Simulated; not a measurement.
# Ti2C: single-point calculation

- system: Ti2C (R-3m, 9 atoms in the cell)
- method: DFT, PBEsol, plane waves, PAW, no spin polarisation

The structure derives from a Materials Project entry. Figures and captions count atoms from 1; the log counts them from 0 in places.

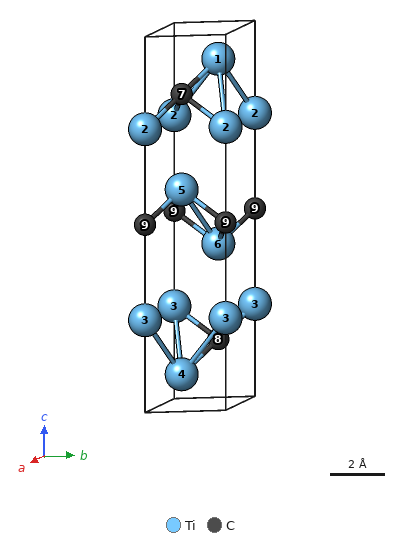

Fig. 1: The structure (ball-and-stick view of the cell of the calculation, seen slightly off an axis; atoms are numbered from 1 in the order of the input).

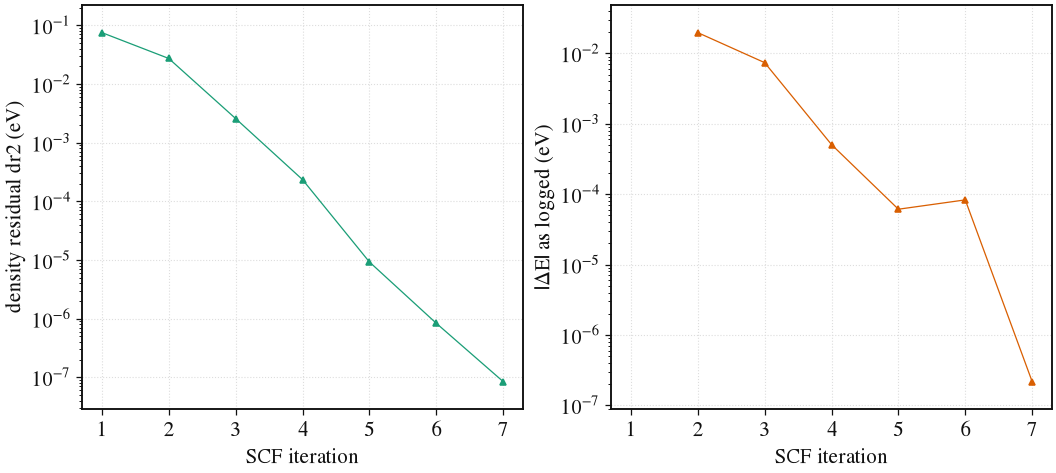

Fig. 2: Convergence of the self-consistent field: density residual dr2 and size of the energy change against the SCF iteration. The residual falls at every step.

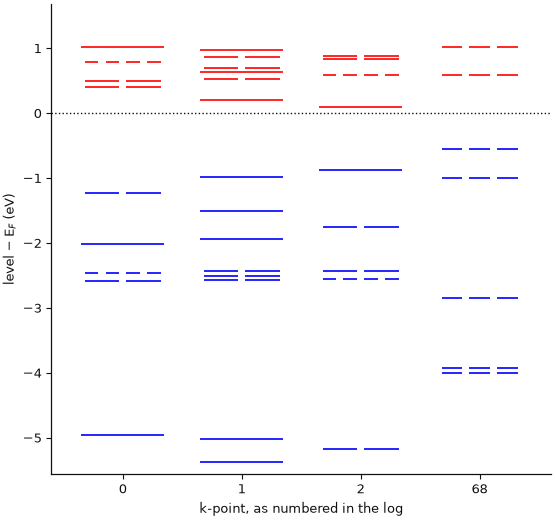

Fig. 3: Kohn–Sham levels near the Fermi level (dotted) at the few k-points that the log prints; levels within 0.02 eV of each other stand side by side. The system is metallic on the full mesh.

These pictures come from the run below.

## The input
```yaml
crystal:
  lattice:
    - [3.0528071917, 0.0, 0.0]
    - [-1.5264035958, 2.6438085808, 0.0]
    - [0.0, 0.0, 14.3182288146]
  atoms:
    - { symbol: Ti, position: [0.3333333333, 0.6666666667, 0.9124846774] }
    - { symbol: Ti, position: [0.0, 0.0, 0.7541819893] }
    - { symbol: Ti, position: [0.0, 0.0, 0.2458180107] }
    - { symbol: Ti, position: [0.6666666667, 0.3333333333, 0.0875153226] }
    - { symbol: Ti, position: [0.6666666667, 0.3333333333, 0.5791513441] }
    - { symbol: Ti, position: [0.3333333333, 0.6666666667, 0.4208486559] }
    - { symbol: C, position: [0.6666666667, 0.3333333333, 0.8333333333] }
    - { symbol: C, position: [0.3333333333, 0.6666666667, 0.1666666667] }
    - { symbol: C, position: [0.0, 0.0, 0.5] }
basis:
  ecutwfc: 420
kpoints:
  mp_grid: { grid: [12, 12, 4] }
hamiltonian:
  xc: pbesol
scf:
  occupations: { method: gaussian, width: 0.1 }
  lower_state_search: standard
output:
  forces: true
  eigenvalues: true
  stress: true
```

Launched with:
```bash
dft run input.yaml --threads 1 --pin off --max-ram 2560MiB --backend cpu --events-out ev --progress --plain --runs-dir out
```

## The program's output
```
Engine: dft, x86_64-unknown-linux-gnu
Pseudopotentials: kind: paw
Pseudopotential: Ti, paw, valence charge 12, recommended cutoff 420 eV (normal), Ti.paw
Pseudopotential: C, paw, valence charge 4, recommended cutoff 420 eV (normal), C.paw
Functional definition: PBEsol
  exchange = pbesol_x
  correlation = pbesol_c
Crystal: 9 atoms, lattice volume = 115.563 Å³
Basis set: ecut = 420 eV, 2243 PW (Γ), exchange–correlation on 48×48×192 points (8 copies of the dense FFT grid, shifted against one another)
Bands: 51, of which v1, the nominal top of the filled ones, is band 42 counted from 1 (41 counted from 0)
Symmetry: 36 space group operations
Space group: R-3m (ITA 166), of the structure as read, at distance tolerance 4.9e-5 Å
k-points: 69 of 576
Non-local potential: Ti, projectors of the file, l = 0: 3, l = 1: 2, l = 2: 3, l = 3: 1
Non-local potential: C, projectors of the file, l = 0: 2, l = 1: 2, l = 2: 1
PAW form: soft (Blöchl's): semilocal exchange-correlation on the pseudo side does not see the compensation charge
PAW frozen core: Ti, regenerated for the run's functional, and the local potential with it (the file was generated under x = pbe(κ = 0.804, μ = 0.2195149727645171), c = pbe(β = 0.06672455060314922))
PAW frozen core: C, regenerated for the run's functional, and the local potential with it (the file was generated under x = pbe(κ = 0.804, μ = 0.2195149727645171), c = pbe(β = 0.06672455060314922))
PAW one-centre angular grid: Ti, 590 points (default); XC on 64 Gauss nodes
PAW one-centre angular grid: C, 110 points (default); XC on 64 Gauss nodes
Initial density: superposition of atomic densities (neutral atoms: chi_scale 0, normalization atom), corrected by the library's trained network
Initial wavefunctions: pseudopotential atomic-orbital guess
Functional: x = pbesol(κ = 0.804, μ = 0.12345679012345678), c = pbesol(β = 0.046)
SCF iter   1: F=—  HF=-15589.856816 eV  |F-HF|=—  |Δ(HF+E_count)|=         —  Δρ=8.89e-3  dr2=7.53e-2  ethr=1.77e-3  ⟨swp⟩=5.1  Hψ=13407  notcnv=0
preconditioner: auto → Kerker (q_TF=auto, 2.587 Å⁻¹)  [metal: Δε(μ)=0.002 eV  Ē_g=5.160 eV  σ=0.100 eV  W_gap=0.01  n_scr=40 (ndim 8)  ℏωp=20.7 eV  f_vac=0.000  D(μ)=5.54/eV (n_scr^D=54)]
SCF iter   2: F=—  HF=-15589.837148 eV  |F-HF|=—  |Δ(HF+E_count)|=   1.97e-2  Δρ=4.72e-3  dr2=2.73e-2  ethr=8.96e-5  ⟨swp⟩=1.9  Hψ=4337  notcnv=0  defer=110
SCF iter   3: F=—  HF=-15589.829765 eV  |F-HF|=—  |Δ(HF+E_count)|=   7.38e-3  Δρ=9.32e-4  dr2=2.58e-3  ethr=3.25e-5  ⟨swp⟩=2.1  Hψ=4484  notcnv=0  defer=110
SCF iter   4: F=—  HF=-15589.829258 eV  |F-HF|=—  |Δ(HF+E_count)|=   5.06e-4  Δρ=3.53e-4  dr2=2.35e-4  ethr=3.07e-6  ⟨swp⟩=2.0  Hψ=4523  notcnv=0  defer=110
SCF iter   5: F=—  HF=-15589.829197 eV  |F-HF|=—  |Δ(HF+E_count)|=   6.11e-5  Δρ=8.26e-5  dr2=9.28e-6  ethr=2.80e-7  ⟨swp⟩=2.0  Hψ=4477  notcnv=0  defer=110
SCF iter   6: F=—  HF=-15589.829114 eV  |F-HF|=—  |Δ(HF+E_count)|=   8.29e-5  Δρ=2.38e-5  dr2=8.37e-7  ethr=1.10e-8  ⟨swp⟩=2.6  Hψ=5766  notcnv=0  defer=120
SCF iter   7: F=-15589.829114 eV  HF=-15589.829114 eV  |F-HF|=4.56e-8  |Δ(HF+E_count)|=   2.18e-7  Δρ=7.99e-6  dr2=8.49e-8  ethr=1.19e-10  ⟨swp⟩=9.9  Hψ=14557  notcnv=0
SCF 1 converged in 7 iterations: F = -15589.829114 eV  dr2 = 8.49e-8
  greatest PAW one-centre occupation: 0.999 electrons in one spin orbital (limit 2), on the Ti atom at site 5 (counted from 0), in its partial waves of l = 0
SCF converged after 7 iterations
Free energy (F): -15589.829114 eV
Harris-Foulkes:  -15589.829114 eV  (|F-HF|=4.56e-8)
Internal energy: -15589.801206 eV  (E = F + TS)
E sigma→0 (E₀):  -15589.815160 eV
Entropy (-TS):   -0.027908 eV (-3.101 meV/atom)
Fermi energy:    13.594850 eV
--- Per-component energies (eV) ---
  E_band       = -848.259865
  E_kinetic    = 1908.730654
  E_local      = -5200.926245  (includes V_loc(G=0)·N_el)
  E_nonlocal   = 128.043934
  E_hartree    = 2134.837177
  E_xc         = -730.566951
  E_vxc        = -916.704226  (∫ρ·V_xc dr)
  E_paw        = -6416.874031  (= ΣΔE_a)
  E_vpaw       = -1037.082137  (= ΣTr[D̂ρ^β])
  E_aug_tail   = 0.000807  (compensation charges beyond the density's cutoff)
  E_ewald      = -7413.946158
  E_core_change = 0.899607  (= ΣΔE_core)
  E_smearing   = -0.027908  (= −TS)
  E_closure    = -0.000000  (closes the sum)
  Σ components = -15589.829114   (vs F -15589.829114, Δ=0.00e0)
--- Forces (eV/Å), atoms counted from 1 ---
  atom   1  Ti    -0.00000000    -0.00000000    -0.00325220
  atom   2  Ti    -0.00000000     0.00000000     0.00325220
  atom   3  Ti    -0.00000000    -0.00000000    -0.00325220
  atom   4  Ti     0.00000000     0.00000000     0.00325220
  atom   5  Ti    -0.00000000    -0.00000000    -0.00325220
  atom   6  Ti     0.00000000     0.00000000     0.00325220
  atom   7  C      0.00000000    -0.00000000    -0.00000000
  atom   8  C      0.00000000    -0.00000000     0.00000000
  atom   9  C      0.00000000     0.00000000     0.00000000
  max |Σ_I F_I| component: 7.40e-17 eV/Å
--- Stress (GPa, compression-positive) ---
       -0.003382       0.000000      -0.000000
       -0.000000      -0.003382       0.000000
       -0.000000       0.000000      -0.031678
  P = ⅓ Tr σ = -0.0128 GPa (-0.128 kbar)
--- Band table (eV; the first three rows and the last of 69) ---
  k-point 0: bands = ["-42.8165", "-42.7950", "-42.7950", "-42.7242", "-42.7242", "-42.7023", "-19.5406", "-19.4145", "-19.4145", "-19.0505", "-19.0505", "-18.9735", "-18.9735", "-18.9565", "-18.9565", "-18.9565", "-18.9565", "-18.9157", "-18.9081", "-18.9081", "-18.9081", "-18.9081", "-18.8907", "-18.8907", "2.1925", "2.4017", "2.4017", "8.0347", "8.0347", "8.6436", "11.0099", "11.0099", "11.1276", "11.1276", "11.1276", "11.1276", "11.5876", "12.3677", "12.3677", "14.0041", "14.0041", "14.0930", "14.0930", "14.3889", "14.3889", "14.3889", "14.3889", "14.6091", "15.3280", "15.3280", "15.3280"]
  k-point 1: bands = ["-42.8149", "-42.8034", "-42.7873", "-42.7320", "-42.7157", "-42.7039", "-19.5316", "-19.4647", "-19.3655", "-19.1016", "-18.9974", "-18.9723", "-18.9723", "-18.9632", "-18.9632", "-18.9499", "-18.9499", "-18.9255", "-18.9148", "-18.9148", "-18.9012", "-18.9012", "-18.8919", "-18.8919", "2.2102", "2.3293", "2.4566", "7.9000", "8.2252", "8.5834", "11.0198", "11.0198", "11.0868", "11.0868", "11.1585", "11.1585", "11.6554", "12.0917", "12.6097", "13.7947", "14.1178", "14.1178", "14.2309", "14.2879", "14.2879", "14.4547", "14.4547", "14.5613", "15.3645", "15.3645", "15.3806"]
  k-point 2: bands = ["-42.8104", "-42.8104", "-42.7838", "-42.7355", "-42.7086", "-42.7086", "-19.5055", "-19.5055", "-19.3419", "-19.1260", "-18.9688", "-18.9688", "-18.9688", "-18.9688", "-18.9537", "-18.9537", "-18.9467", "-18.9467", "-18.9180", "-18.9180", "-18.8956", "-18.8956", "-18.8956", "-18.8956", "2.2596", "2.2596", "2.4772", "7.8515", "8.4264", "8.4264", "11.0476", "11.0476", "11.0476", "11.0476", "11.1701", "11.1701", "11.8383", "11.8383", "12.7180", "13.6977", "14.1877", "14.1877", "14.1877", "14.1877", "14.4273", "14.4273", "14.4745", "14.4745", "15.4294", "15.4294", "15.4791"]
  k-point 68: bands = ["-42.7026", "-42.7026", "-42.7026", "-42.7026", "-42.7026", "-42.7026", "-19.3395", "-19.3395", "-19.3395", "-19.3258", "-19.3258", "-19.3258", "-19.2543", "-19.2543", "-19.2543", "-19.1378", "-19.1378", "-19.1378", "-19.0256", "-19.0256", "-19.0256", "-19.0133", "-19.0133", "-19.0133", "3.8553", "3.8553", "3.8553", "9.5932", "9.5932", "9.5932", "9.6675", "9.6675", "9.6675", "10.7492", "10.7492", "10.7492", "12.5981", "12.5981", "12.5981", "13.0361", "13.0361", "13.0361", "14.1782", "14.1782", "14.1782", "14.6190", "14.6190", "14.6190", "16.1561", "16.1561", "16.1561"]
```

## Summary

| quantity | value |
| --- | --- |
| outcome | converged |
| space group (tolerance 0.01 Å) | R-3m (166) |
| electrons treated | 84 |
| free energy | −15589.8291 eV |
| Fermi energy | 13.595 eV |
| gap on the k-point mesh | none (metallic) |
| pressure | −0.01 GPa |
| largest force (length of the vector) | 0.003 eV/Å |
| hardware | 1 thread of Intel Xeon (Granite Rapids), 32 GiB of memory available, shared host |
| wall time | 12 s |
| peak memory | 0.63 GiB |

## Notes

Settings chosen away from the usual ones: scf.lower_state_search set to standard.
